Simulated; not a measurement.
# An interface of GaP on Si

Aim: for Si, build the interface, and read its line-up and energy.

Method: DFT PBE, scalar-relativistic, plane waves, PAW.

2 further runs of the same task are left out: 2 set aside as unsound or not needed.

### 1 Starting point

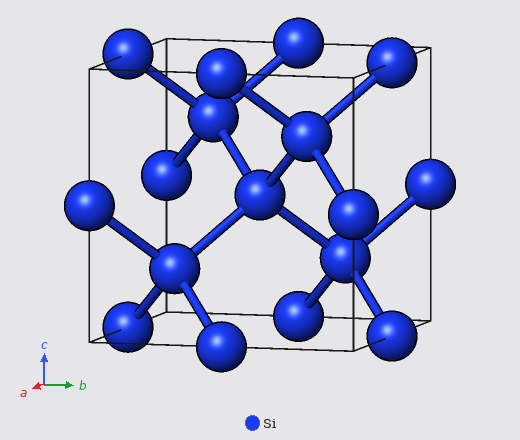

Start, viewed slightly off an axis; silicon blue. The cell drawn here is the conventional one.

Coordinates:

```cif
data_structure
_symmetry_space_group_name_H-M 'Fd-3m:1'
_symmetry_Int_Tables_number 227
_cell_length_a 5.4698
_cell_length_b 5.4698
_cell_length_c 5.4698
_cell_angle_alpha 90.000
_cell_angle_beta 90.000
_cell_angle_gamma 90.000
_cell_volume 163.65
loop_
_atom_site_label
_atom_site_type_symbol
_atom_site_symmetry_multiplicity
_atom_site_Wyckoff_symbol
_atom_site_fract_x
_atom_site_fract_y
_atom_site_fract_z
_atom_site_occupancy
Si1 Si 8 a 0.50000 0.00000 0.50000 1
```

This cell was relaxed beforehand with the same method: volume 20.46 Å³/atom, gap on the mesh 0.62 eV.

### 2 Building the stack

6 atoms of GaP (100) lie on 6 atoms of Si (100), with vacuum above and below. The planes that meet are Si and P. The film is shifted by (0.5, 0.5) of the plane's vectors.

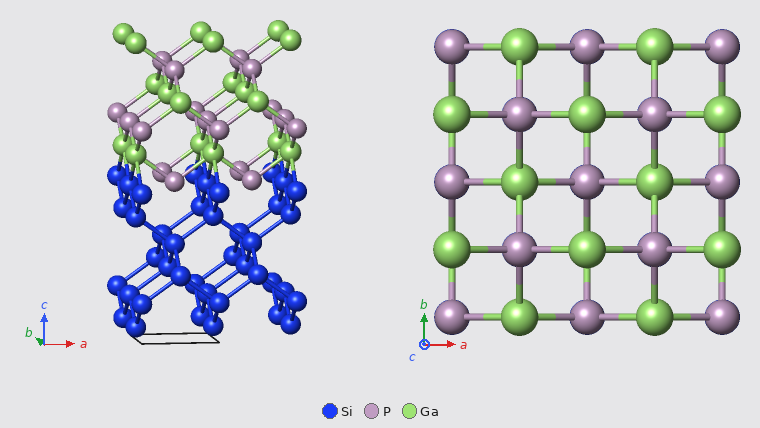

The stack as built, seen from the side (left, normal up) and from above (right); silicon blue, phosphorus pink, gallium green. 2×2 surface cells are drawn, with atoms on the cell's edges repeated; the outline under the slab is one cell, and the vacuum is left out.

### 3 The interface relaxed

input.yaml reads:

```yaml
crystal:
  lattice:
    - [3.8677060746, 0.0, 0.0]
    - [0.0, 3.8677060746, 0.0]
    - [0.0, 0.0, 29.1189520701]
  atoms:
    - { symbol: Si, position: [0.0, 0.5, 0.2575642139] }
    - { symbol: Si, position: [0.0, 0.0, 0.3045247156] }
    - { symbol: Si, position: [0.5, 0.0, 0.3514852172] }
    - { symbol: Si, position: [0.5, 0.5, 0.3984457188] }
    - { symbol: Si, position: [0.0, 0.5, 0.4454062205] }
    - { symbol: Si, position: [0.0, 0.0, 0.4923667221] }
    - { symbol: P, position: [0.5, 0.5, 0.5047298044] }
    - { symbol: Ga, position: [0.9999990754, 0.4999936443, 0.5522710007] }
    - { symbol: P, position: [0.9999927197, 0.9999927197, 0.5998121971] }
    - { symbol: Ga, position: [0.4999917951, 0.9999863639, 0.6473533934] }
    - { symbol: P, position: [0.4999854394, 0.4999854394, 0.6948945897] }
    - { symbol: Ga, position: [0.9999845148, 0.4999790836, 0.7424357861] }
basis:
  ecutwfc: 420
kpoints:
  mp_grid: { grid: [7, 7, 1] }
hamiltonian:
  xc: pbe
scf:
  occupations: { method: gaussian, width: 0.05 }
output:
  forces: true
  eigenvalues: true
  populations: true
  write_density: true
  write_potential: true
  elf: true
  volumetric_format: npy
relax:
  adjacent_minimum: "off"
  f_tol: 0.03
  max_steps: 70
efield:
  axis: 3
  dipole_correction: true
  ramp_width: 0.04
```

Started as:

```
> dft run input.yaml --threads 4 --pin off --max-ram 10240MiB --backend cpu --events-out ev --progress --plain --runs-dir out
```

The program printed:

```text
Warning: at least one further symmetry operation maps every atom of the structure, as the run holds it, onto an atom to within 2.32e-5 (fractional), and is not used: no operation is sought that the atoms, as the run holds them, miss by more than 2.00e-5, twice crystal.symmetry.tolerance (1.0e-5). The run uses 1 unitary operations. The run imposes no operation that its atoms and lattice do not hold. Figures that only the operations left out would make equal are not made equal, and some can differ by far more than the structure misses those operations by: interpolated phonon frequencies and what the tetrahedron methods give by atom among them (crystal.symmetry.tolerance lists what is known). If the more symmetric structure is meant (of a frozen-density pass: in the run whose state it reads), write the positions to more decimals or symmetrise them. If the atoms are displaced on purpose, the operation is rightly left out
Warning: RAYON_NUM_THREADS=4 ignored (pool sized by the plan → 4); use --threads N
Engine: dft, x86_64-unknown-linux-gnu
Pseudopotentials: kind: paw
Pseudopotential: Si, paw, valence charge 4, recommended cutoff 420 eV (normal), Si.paw
Pseudopotential: P, paw, valence charge 5, recommended cutoff 420 eV (normal), P.paw
Pseudopotential: Ga, paw, valence charge 13, recommended cutoff 420 eV (normal), Ga.paw
Functional definition: PBE
  parameter kappa = 0.804
  parameter beta = 0.06672455060314922
  exchange = pbe_x(kappa = kappa, mu = beta*pi^2/3)
  correlation = pbe_c(beta = beta)
Crystal: 12 atoms, lattice volume = 435.595 Å³
Basis set: ecut = 420 eV, 8585 PW (Γ), exchange–correlation on 54×54×400 points (8 copies of the dense FFT grid, shifted against one another)
Bands: 51, of which v1, the nominal top of the filled ones, is band 39 counted from 1 (38 counted from 0)
Symmetry: 1 space group operations
Space group: P1 (ITA 1), of the structure as read, at distance tolerance 7.6e-5 Å
k-points: 25 of 49 (time reversal used)
Non-local potential: Si, projectors of the file, l = 0: 2, l = 1: 2, l = 2: 2
Non-local potential: P, projectors of the file, l = 0: 2, l = 1: 2, l = 2: 2
Non-local potential: Ga, projectors of the file, l = 0: 2, l = 1: 2, l = 2: 3, l = 3: 1
PAW form: soft (Blöchl's): semilocal exchange-correlation on the pseudo side does not see the compensation charge
PAW one-centre angular grid: Si, 110 points (default); XC on 64 Gauss nodes
PAW one-centre angular grid: P, 110 points (default); XC on 64 Gauss nodes
PAW one-centre angular grid: Ga, 590 points (default); XC on 64 Gauss nodes
Initial density: superposition of atomic densities (neutral atoms: chi_scale 0, normalization atom), corrected by the library's trained network
Initial wavefunctions: pseudopotential atomic-orbital guess
Functional: x = pbe(κ = 0.804, μ = 0.2195149727645171), c = pbe(β = 0.06672455060314922)
SCF iter   1: F=—  HF=-17426.896585 eV  |F-HF|=—  |Δ(HF+E_count)|=         —  Δρ=2.45e-3  dr2=3.40e-1  ethr=1.77e-3  p=0.059 e·Å  D=2.43e-2 V/Å  ΔV_dip=-0.71 eV  dr2_dipole=1.87e-1  V_vac-E_F(+/−)=4.59/5.30 eV  ⟨swp⟩=10.4  Hψ=7272  notcnv=0  defer=45
efield: sawtooth ramp at fractional position 0.9800 (placed from the atoms, in the widest stretch of the axis that holds none; the zero of the levels goes with the place), width 0.0400; the density the first Hamiltonian is built on has a dipole p = 0.059 e·Å; the dipole correction subtracts the counter field D = 2.43e-2 V/Å, which shifts the + side's vacuum level by -0.71 eV against the − side's; the planar-averaged density in the ramp window peaks in size at 2.9e-5 e/Å³
preconditioner: auto → LDOS  [insulator: Δε(μ)=0.109 eV  Ē_g=11.414 eV  σ=0.050 eV  W_gap=0.62  n_scr=62 (ndim 8)  ℏωp=15.7 eV  f_vac=0.403  D(μ)=3.48/eV (n_scr^D=10)  ε∞_Penn≈2.9  β→1.0]
SCF iter   2: F=—  HF=-17426.895736 eV  |F-HF|=—  |Δ(HF+E_count)|=   8.49e-4  Δρ=1.83e-3  dr2=6.38e-1  ethr=4.35e-4  p=0.060 e·Å  D=2.49e-2 V/Å  ΔV_dip=-0.73 eV  dr2_dipole=5.18e-1  V_vac-E_F(+/−)=4.62/5.34 eV  ⟨swp⟩=3.1  Hψ=1783  notcnv=0  defer=129
SCF iter   3: F=—  HF=-17426.879666 eV  |F-HF|=—  |Δ(HF+E_count)|=   1.61e-2  Δρ=4.93e-4  dr2=3.32e-3  ethr=4.35e-4  p=0.056 e·Å  D=2.34e-2 V/Å  ΔV_dip=-0.68 eV  dr2_dipole=2.60e-5  V_vac-E_F(+/−)=4.65/5.33 eV  ⟨swp⟩=2.0  Hψ=1237  notcnv=0  defer=129
SCF iter   4: F=—  HF=-17426.879774 eV  |F-HF|=—  |Δ(HF+E_count)|=   1.08e-4  Δρ=2.69e-4  dr2=1.83e-3  ethr=4.26e-6  p=0.055 e·Å  D=2.30e-2 V/Å  ΔV_dip=-0.67 eV  dr2_dipole=1.01e-3  V_vac-E_F(+/−)=4.68/5.35 eV  ⟨swp⟩=2.2  Hψ=1855  notcnv=0  defer=129
SCF iter   5: F=—  HF=-17426.879583 eV  |F-HF|=—  |Δ(HF+E_count)|=   1.92e-4  Δρ=1.52e-4  dr2=6.46e-4  ethr=2.35e-6  p=0.053 e·Å  D=2.21e-2 V/Å  ΔV_dip=-0.64 eV  dr2_dipole=1.54e-4  V_vac-E_F(+/−)=4.69/5.34 eV  ⟨swp⟩=2.0  Hψ=1480  notcnv=0  defer=129
SCF iter   6: F=—  HF=-17426.879508 eV  |F-HF|=—  |Δ(HF+E_count)|=   7.44e-5  Δρ=7.18e-5  dr2=2.43e-4  ethr=8.28e-7  p=0.052 e·Å  D=2.16e-2 V/Å  ΔV_dip=-0.63 eV  dr2_dipole=2.14e-4  V_vac-E_F(+/−)=4.71/5.34 eV  ⟨swp⟩=2.0  Hψ=1457  notcnv=0  defer=129
SCF iter   7: F=—  HF=-17426.879488 eV  |F-HF|=—  |Δ(HF+E_count)|=   2.00e-5  Δρ=2.47e-5  dr2=3.17e-5  ethr=3.11e-7  p=0.051 e·Å  D=2.13e-2 V/Å  ΔV_dip=-0.62 eV  dr2_dipole=9.70e-8  V_vac-E_F(+/−)=4.72/5.34 eV  ⟨swp⟩=2.0  Hψ=1341  notcnv=0  defer=129
SCF iter   8: F=-17426.879487 eV  HF=-17426.879489 eV  |F-HF|=1.35e-6  |Δ(HF+E_count)|=   4.81e-7  Δρ=1.08e-5  dr2=2.33e-6  ethr=2.88e-8  p=0.051 e·Å  D=2.12e-2 V/Å  ΔV_dip=-0.62 eV  dr2_dipole=3.97e-8  V_vac-E_F(+/−)=4.72/5.34 eV  ⟨swp⟩=23.0  Hψ=15314  notcnv=0
SCF 1 converged in 8 iterations: F = -17426.879487 eV  dr2 = 2.33e-6
relax step   1: F+E_penalty+E_count = -17426.87948740 eV  Δ(F+E_penalty+E_count) = +0.000e0 eV  max|allowed force component| = 1.891e0 eV/Å  Δτ_max = 0.0000 Å  (8 SCF iters, dr2 threshold 2.25e-5 eV, accepted)
[... from here on, the SCF cycles and remarks between the steps are left out, and one step in 2 is shown ...]
relax step   2: F+E_penalty+E_count = -17427.57398209 eV  Δ(F+E_penalty+E_count) = -6.945e-1 eV  max|allowed force component| = 8.216e-1 eV/Å  Δτ_max = 0.1947 Å  (6 SCF iters, dr2 threshold 1.00e-4 eV, accepted)
relax step   4: F+E_penalty+E_count = -17427.84992522 eV  Δ(F+E_penalty+E_count) = -3.464e-2 eV  max|allowed force component| = 9.671e-2 eV/Å  Δτ_max = 0.1413 Å  (8 SCF iters, dr2 threshold 2.93e-6 eV, accepted)
relax step   6: F+E_penalty+E_count = -17427.85132156 eV  Δ(F+E_penalty+E_count) = -3.453e-4 eV  max|allowed force component| = 1.978e-2 eV/Å  Δτ_max = 0.0102 Å  (9 SCF iters, accepted)
relax step   8: F+E_penalty+E_count = -17427.85294998 eV  Δ(F+E_penalty+E_count) = -1.314e-3 eV  max|allowed force component| = 3.642e-2 eV/Å  Δτ_max = 0.0398 Å  (10 SCF iters, accepted)
relax step  10: F+E_penalty+E_count = -17427.95169950 eV  Δ(F+E_penalty+E_count) = -8.386e-2 eV  max|allowed force component| = 3.764e-1 eV/Å  Δτ_max = 0.1945 Å  (8 SCF iters, dr2 threshold 2.38e-5 eV, accepted)
relax step  12: F+E_penalty+E_count = -17428.19539893 eV  Δ(F+E_penalty+E_count) = -1.123e-1 eV  max|allowed force component| = 2.461e-1 eV/Å  Δτ_max = 0.1949 Å  (5 SCF iters, dr2 threshold 1.00e-4 eV, accepted)
relax step  14: F+E_penalty+E_count = -17428.32784997 eV  Δ(F+E_penalty+E_count) = -7.022e-2 eV  max|allowed force component| = 2.175e-1 eV/Å  Δτ_max = 0.1914 Å  (7 SCF iters, dr2 threshold 7.59e-6 eV, accepted)
relax step  16: F+E_penalty+E_count = -17428.45765352 eV  Δ(F+E_penalty+E_count) = -5.307e-2 eV  max|allowed force component| = 1.361e-1 eV/Å  Δτ_max = 0.1961 Å  (9 SCF iters, dr2 threshold 1.39e-6 eV, accepted)
relax step  18: F+E_penalty+E_count = -17428.52887919 eV  Δ(F+E_penalty+E_count) = -3.299e-2 eV  max|allowed force component| = 1.491e-1 eV/Å  Δτ_max = 0.1928 Å  (6 SCF iters, dr2 threshold 3.66e-5 eV, accepted)
relax step  20: F+E_penalty+E_count = -17428.53542264 eV  Δ(F+E_penalty+E_count) = -1.257e-3 eV  max|allowed force component| = 7.379e-2 eV/Å  Δτ_max = 0.0552 Å  (7 SCF iters, dr2 threshold 1.81e-6 eV, accepted)
relax step  22: F+E_penalty+E_count = -17428.53675108 eV  Δ(F+E_penalty+E_count) = -1.827e-7 eV  max|allowed force component| = 1.163e-2 eV/Å  Δτ_max = 0.0000 Å  (3 SCF iters, accepted)
relax step  24: F+E_penalty+E_count = -17428.55256219 eV  Δ(F+E_penalty+E_count) = -1.509e-2 eV  max|allowed force component| = 1.115e-1 eV/Å  Δτ_max = 0.1681 Å  (7 SCF iters, dr2 threshold 1.27e-6 eV, accepted)
relax step  26: F+E_penalty+E_count = -17428.59540787 eV  Δ(F+E_penalty+E_count) = -2.106e-2 eV  max|allowed force component| = 2.316e-1 eV/Å  Δτ_max = 0.1955 Å  (5 SCF iters, dr2 threshold 6.95e-5 eV, accepted)
relax step  28: F+E_penalty+E_count = -17428.60184227 eV  Δ(F+E_penalty+E_count) = -3.362e-3 eV  max|allowed force component| = 3.262e-2 eV/Å  Δτ_max = 0.0571 Å  (5 SCF iters, dr2 threshold 3.76e-6 eV, accepted)
relax step  29: F+E_penalty+E_count = -17428.60212609 eV  Δ(F+E_penalty+E_count) = -2.838e-4 eV  max|allowed force component| = 7.701e-3 eV/Å  Δτ_max = 0.0180 Å  (7 SCF iters, accepted)
WARN: The output density's exchange-correlation potential varies sharply where the density is thin. Do not read a vacuum level from v_tot or v_xc, or from such a field of the output density. On a cell that repeats whose density bears no net charge and no dipole along the vacuum's axis use v_es (v_loc + v_h of the components); under efield.dipole_correction with no amplitude use v_es + v_field, which holds any external_charges[].barrier, or the levels of the report's work_function block, which leave it out; under a non-zero efield.amplitude the vacuum is tilted and has no level; on a cell that repeats and bears such a dipole with no correction it is tilted too, and efield.dipole_correction with no amplitude gives each side of its ramp a level where efield: is served; in a cell that repeats whose density bears a net charge (total_charge, or a fill off its count) it is curved and has none; of a slab under crystal.periodic whose density bears no net charge use v_es, which has a level on each side, short of where the two are joined; of another it falls or rises all the way out and has none; of a slab beside external_charges read slab_vacuum_level instead, which it has where they leave it neutral. The grid or the basis barely resolves most such structure, and the values can differ between equally converged runs; as a rule a tighter scf.convergence.dr2_threshold does not remove it. Where the density itself ripples (under the LDA too) a higher basis.ecutwfc lessens it. The files hold the spikes' plane waves up to the density's cutoff. Files: v_tot_of_output_density and the like, and their columns of v_z.tsv (output.write_potential); v_xc_of_output_density and the like, and their columns of v_comp_z.tsv (output.write_potential_components). Measured: with its Gaussian average of σ = 0.25 Å subtracted twice, the exchange-correlation potential is over 0.1 eV at 98 of the grid points where the equally averaged density (valence and model cores) is under 1e-3 e/Å³, and 0.334 eV at the most among them, at an averaged density of 3.6e-8 e/Å³. See output.write_potential in the manual, Limitations
SCF converged after 7 iterations
Free energy (F): -17428.602126 eV
Harris-Foulkes:  -17428.602126 eV  (|F-HF|=3.85e-8)
Internal energy: -17428.594634 eV  (E = F + TS)
E sigma→0 (E₀):  -17428.598380 eV
Entropy (-TS):   -0.007492 eV (-0.624 meV/atom)
Fermi energy:    1.674109 eV
Dipole field:    D = 0.011576 V/Å  (p = 0.027866 e·Å, saw-weighted, corrected)
Work function:   Φ+ = 4.7054 eV   Φ− = 5.0425 eV
Levels:          The Fermi level and band energies are counted from a zero that moves with the ramp; work functions are not
--- Per-component energies (eV) ---
  E_band       = -554.332881
  E_kinetic    = 787.036307
  E_local      = -47403.510000  (includes V_loc(G=0)·N_el)
  E_nonlocal   = 1527.313639
  E_hartree    = 23213.049703
  E_xc         = -717.443111
  E_vxc        = -628.723707  (∫ρ·V_xc dr)
  E_paw        = -10744.610890  (= ΣΔE_a)
  E_vpaw       = -1260.959792  (= ΣTr[D̂ρ^β])
  E_aug_tail   = -0.000295  (compensation charges beyond the density's cutoff)
  E_efield     = 0.000161  (sawtooth field / dipole correction)
  E_vefield    = -1.600370  (∫n·V_field dr)
  E_ewald      = 15909.569851
  E_smearing   = -0.007492  (= −TS)
  E_closure    = 0.000000  (closes the sum)
  Σ components = -17428.602126   (vs F -17428.602126, Δ=0.00e0)
--- Forces (eV/Å), atoms counted from 1 ---
  atom   1  Si     0.00319602    -0.00078887    -0.00135494
  atom   2  Si    -0.00770068     0.00197190     0.00370875
  atom   3  Si     0.00358013    -0.00061011     0.00046339
  atom   4  Si    -0.00036894    -0.00028423    -0.00511267
  atom   5  Si    -0.00061684    -0.00076689     0.00307595
  atom   6  Si     0.00412403     0.00137360    -0.00148872
  atom   7  P     -0.00090303    -0.00052641    -0.00013007
  atom   8  Ga    -0.00126280     0.00001603    -0.00151526
  atom   9  P      0.00279800     0.00007035     0.00353561
  atom  10  Ga    -0.00291081    -0.00026503    -0.00573326
  atom  11  P      0.00101125    -0.00062900     0.00657890
  atom  12  Ga    -0.00094505     0.00044680    -0.00203747
  max |Σ_I F_I| component: 9.79e-6 eV/Å
--- Band table (eV; the first three rows and the last of 25) ---
[... 4 lines left out ...]
--- Relaxed structure (29 steps of the walk, 29 accepted, 0 SCFs on fresh bases) ---
  F+E_penalty+E_count = -17428.60212609 eV   max|allowed force component| = 7.701e-3 eV/Å
  atoms:
    - { symbol: Si, position: [0.16857411592111174, 0.7657233747036409, 0.24672140064704878] }
    - { symbol: Si, position: [-0.02243014502417064, 0.26620190380901954, 0.28674362204700476] }
    - { symbol: Si, position: [0.48305144572062936, 0.2774393895917823, 0.3343931710555442] }
    - { symbol: Si, position: [0.48168857427582473, 0.776751105655099, 0.38153493641583225] }
    - { symbol: Si, position: [-0.01877780746260397, 0.757298618268562, 0.4283361535665748] }
    - { symbol: Si, position: [-0.016502542087903017, 0.25803280837801174, 0.47451316638461366] }
    - { symbol: P, position: [0.48420755074341587, 0.4272750144427229, 0.5166403230515082] }
    - { symbol: Ga, position: [0.993361197806892, 0.23594563562602172, 0.5703213710567411] }
    - { symbol: P, position: [0.9864221725861171, 0.7392819603358112, 0.616116516356665] }
    - { symbol: Ga, position: [0.48664933158649065, 0.7480197369566199, 0.6656329417624457] }
    - { symbol: P, position: [0.4869023470759561, 0.24889948594302358, 0.7132218207283696] }
    - { symbol: Ga, position: [0.9868073032582401, -0.0009317828103145348, 0.7571141564276522] }
--- Löwdin populations: 12 sites ---
  site symbol       q [e]
     0     Si      3.9526
     1     Si      3.9726
     2     Si      3.9446
     3     Si      3.9701
     4     Si      3.9603
     5     Si      3.7466
     6      P      5.1451
     7     Ga     12.8968
     8      P      4.9735
     9     Ga     12.9685
    10      P      5.0326
    11     Ga     12.9383
  spilling = 0.006389 (of n_electrons = 78.000000)
```

Run time: 4.8 min. Hardware: 4 threads of Intel Xeon 6975P-C (Granite Rapids), shared host; peak memory 1.1 GiB.

Relaxation path:

```csv
step,E - E(step 1) (eV/cell),largest force component (eV/Å)
1,0.0000,1.8913
2,-0.6945,0.8216
3,-0.9358,0.2109
4,-0.9704,0.0967
5,-0.9715,0.0384
6,-0.9718,0.0198
7,-0.9721,0.0199
8,-0.9735,0.0364
9,-0.9884,0.1541
10,-1.0722,0.3764
11,-1.2036,0.4160
12,-1.3159,0.2461
13,-1.3781,0.1473
14,-1.4484,0.2175
15,-1.5251,0.0901
16,-1.5782,0.1361
17,-1.6164,0.1914
18,-1.6494,0.1491
19,-1.6547,0.0796
20,-1.6559,0.0738
21,-1.6573,0.0116
22,-1.6573,0.0116
23,-1.6580,0.0357
24,-1.6731,0.1115
25,-1.6949,0.2637
26,-1.7159,0.2316
27,-1.7190,0.1192
28,-1.7224,0.0326
29,-1.7226,0.0077
```

Step 1 is the start.

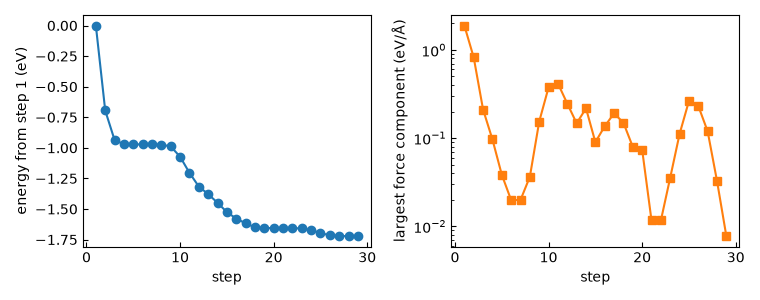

Energy and largest force along the relaxation.

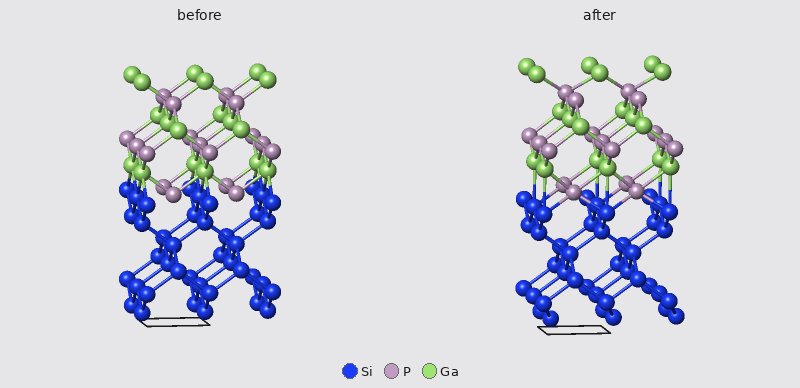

The structure before (left) and after (right) the relaxation, drawn at the same scale.

The cell repeats along c, and a dipole correction in the vacuum removes the field between the copies.

From the log: work function 4.71 eV (top face), 5.04 eV (bottom face); dipole along +c 0.028 e·Å per cell.

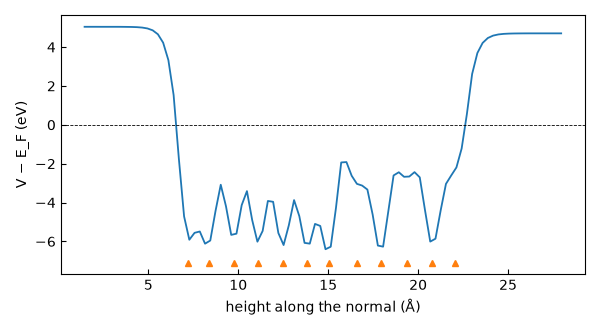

Plane-averaged electrostatic potential energy of an electron across the slab, counted from the Fermi level; triangles mark the atomic planes. The flat parts are the vacuum levels.

Site by site:

| atom | Löwdin electrons |
| --- | --- |
| Si1 | 3.95 |
| Si2 | 3.97 |
| Si3 | 3.94 |
| Si4 | 3.97 |
| Si5 | 3.96 |
| Si6 | 3.75 |
| P7 | 5.15 |
| Ga8 | 12.90 |
| P9 | 4.97 |
| Ga10 | 12.97 |
| P11 | 5.03 |
| Ga12 | 12.94 |

The Löwdin counts miss 0.50 of the 78 electrons, which the atomic orbitals do not span, so they are no charges.

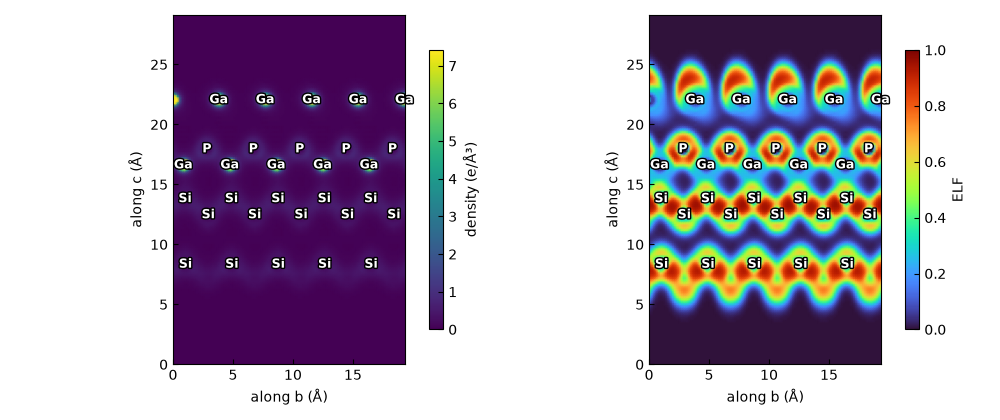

Density (left) and ELF (right) in a lattice plane of the grid's cell (edges 3.87 and 29.12 Å, at 0.978 of the third edge), which holds Si and Ga and P. Only atoms in the plane are labelled; the density scale stops at 7.42 e/Å³. Both are smooth fields of the valence electrons: close to the nuclei they are not physical.

Outside the cores ELF peaks at 0.98 beside Si, off the lines to its neighbours, 1.1 Å from Si; 0.96 on the Si–Si line, 1.2 Å from Si; 0.96 beside P, off the lines to its neighbours, 1.1 Å from P.

(Continued in part 2 of 2.)
